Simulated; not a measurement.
# LaPd₂Ge₂: zone-centre modes as displacements

LaPd₂Ge₂ in the tetragonal space group I4/mmm, with a = 4.336 Å and c = 10.082 Å. Drawn are three of the zone-centre modes. The arrows give direction and relative size of each atom's displacement. Modes computed with PBEsol by linear response (a plane-wave cutoff of 420 eV and 12 × 12 × 12 k-points), at the computed lattice constants.

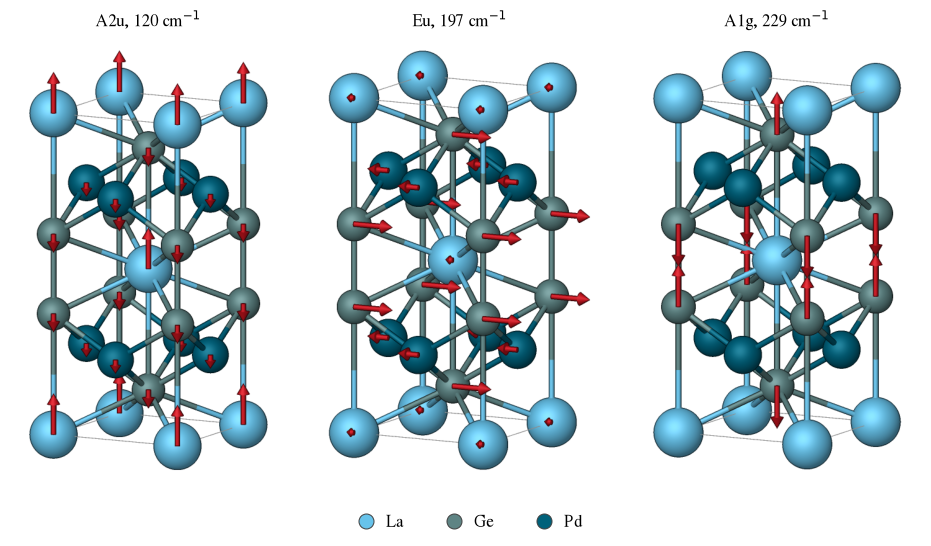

The A2u mode at 120 cm⁻¹: La has 72 % of the kinetic energy. The Eu mode at 197 cm⁻¹ is twofold, so the motion can also point elsewhere; in it Ge has 67 % of the kinetic energy. The A1g mode at 229 cm⁻¹: only Ge atoms move.

Measured cost: 8.2 s on 1 × NVIDIA GB200 with 16 threads of Arm Neoverse V2, shared host (DFPT phonons, PBEsol, LaGe2Pd2, 5 atoms, k-mesh 12×12×12, cutoff 420 eV).
